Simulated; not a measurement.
# Formation energy of Ge_Sr in SrO

Ge on a Sr site (Ge_Sr) in SrO (Fm3̄m), in a supercell of 54 atoms, by r²SCAN. Formation energies are given with chemical potentials of the pure elements. For Sr that is the Sr-rich limit. Other conditions shift all charge states alike, by an amount that depends on the compounds of Ge too. The solid line is the lowest formation energy, dotted lines continue each charge state, and the slope is the charge.

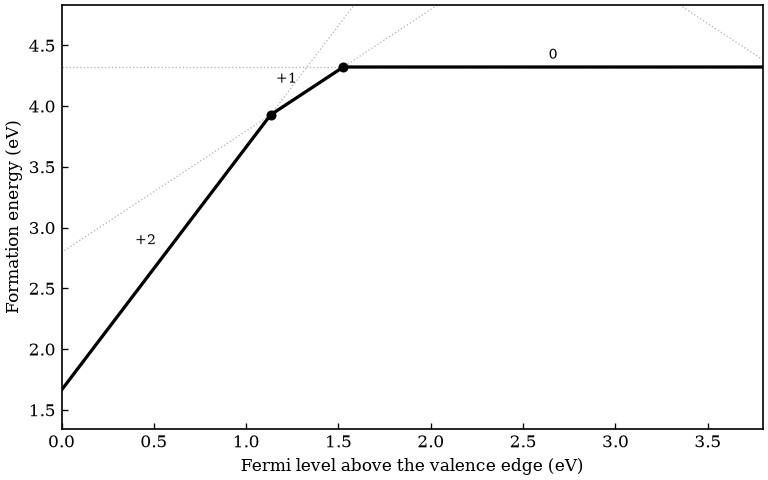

As the Fermi level rises through the gap, the lowest state goes +2 → +1 → 0. The transition levels are ε(+2/+1) = 1.13 eV and ε(+1/0) = 1.53 eV, counted from the valence edge. ε(0/−1) lies less than 0.2 eV outside the gap, too little to rule it out inside.

| charge state | formation energy at the valence edge (eV) | at the conduction edge (eV) |
| --- | --- | --- |
| +2 | 1.66 | 9.26 |
| +1 | 2.80 | 6.59 |
| 0 | 4.32 | 4.32 |
| −1 | 8.18 | 4.38 |

Charge states from +2 to −1 were run. The corrections for finite cell size reach 0.22 eV. The gap is 3.80 eV in r²SCAN, as a rule still less than the measured one. The chemical potential of Ge is that of the pure element; where a compound with the host's elements holds it more firmly, the true limit is lower, which raises all these energies alike and leaves the levels alone.

Unless a measurement is named, the values are calculated.

Measured cost of this study's runs, whether or not they are used above, all on 8 threads of Arm Neoverse V2, shared host:

| run | level | formula | atoms | charge | k-mesh | cutoff | runs | wall time |
| --- | --- | --- | --- | --- | --- | --- | --- | --- |
| relaxation of atoms | r2SCAN, spin-polarised | Sr26GeO27 | 54 | -1 | 1×1×1 | 500 eV | 1 | 5.4 min |
| relaxation of atoms | r2SCAN | Sr26GeO27 | 54 | 0 | 1×1×1 | 500 eV | 1 | 1.8 min |
| relaxation of atoms | r2SCAN, spin-polarised | Sr26GeO27 | 54 | +1 | 1×1×1 | 500 eV | 1 | 3.6 min |
| relaxation of atoms | r2SCAN | Sr26GeO27 | 54 | +2 | 1×1×1 | 500 eV | 1 | 99 s |
| SCF | r2SCAN | SrO | 54 | 0 | 1×1×1 | 500 eV | 1 | 9.3 s |
| SCF and bands | r2SCAN | SrO | 2 | 0 | 9×9×9 | 500 eV | 2 | 0.88 to 0.89 s each |
| SCF and fields at the nuclei, from a saved state | r2SCAN, spin-polarised | Sr26GeO27 | 54 | -1 | 2×2×2 | 500 eV | 1 | 3 min |
| SCF, from a saved state | r2SCAN | Sr26GeO27 | 54 | 0 | 2×2×2 | 500 eV | 4 | 57 to 59 s each |
| SCF and fields at the nuclei, from a saved state | r2SCAN, spin-polarised | Sr26GeO27 | 54 | +1 | 2×2×2 | 500 eV | 1 | 2.4 min |
| SCF, from a saved state | r2SCAN | Sr26GeO27 | 54 | +2 | 2×2×2 | 500 eV | 1 | 59 s |
| SCF | r2SCAN | SrO | 54 | 0 | 2×2×2 | 500 eV | 1 | 16 s |
| place-levels (post-processing) | r2SCAN | Sr26GeO27 | 54 | 0 | – | – | 1 | 0.44 s |

Each time is that of one step. Some steps read the files of earlier runs, which need not all be listed here.
